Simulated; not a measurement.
# Heat capacity of ScBi from its phonons

ScBi (space group Fm3̄m, No. 225); a = 5.941 Å. The phonons behind the curve were computed with PBEsol by linear response on a 4 × 4 × 4 mesh of wavevectors (a plane-wave cutoff of 420 eV and 12 × 12 × 12 k-points), at the computed lattice constants.

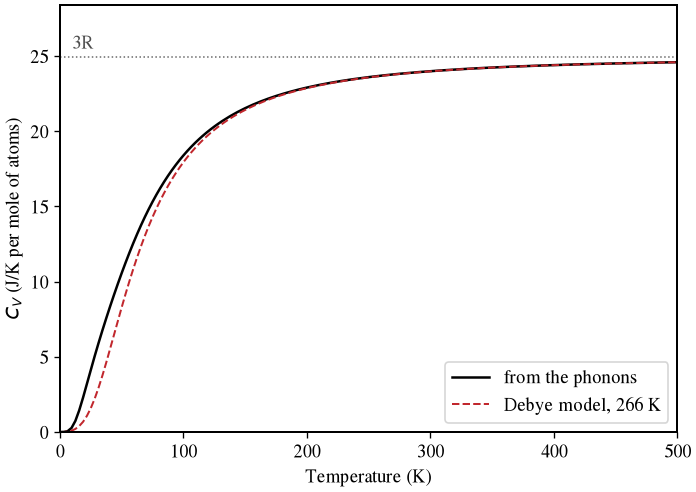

At 300 K the heat capacity is 24.0 J/K per mole of atoms, 96 % of the classical 3R = 24.9. It passes half of the classical value at 59 K. The highest phonon frequency is 224 cm⁻¹, which corresponds to 322 K: far below that temperature the stiffest modes are hardly excited. The dashed line is a Debye model with 266 K, taken from the second moment of the spectrum. It departs most near 34 K, where it is 3.0 J/K lower than the sum over the computed modes. The calculation is harmonic and at constant volume, so a measured heat capacity at constant pressure lies somewhat higher at high temperature.

The run says nothing on whether this crystal structure is the stable one.

Run time: 6.3 min on 4 threads of Arm Neoverse V1, shared host (DFPT phonons, PBEsol, ScBi, 2 atoms, k-mesh 12×12×12, cutoff 420 eV, q-mesh 4×4×4).
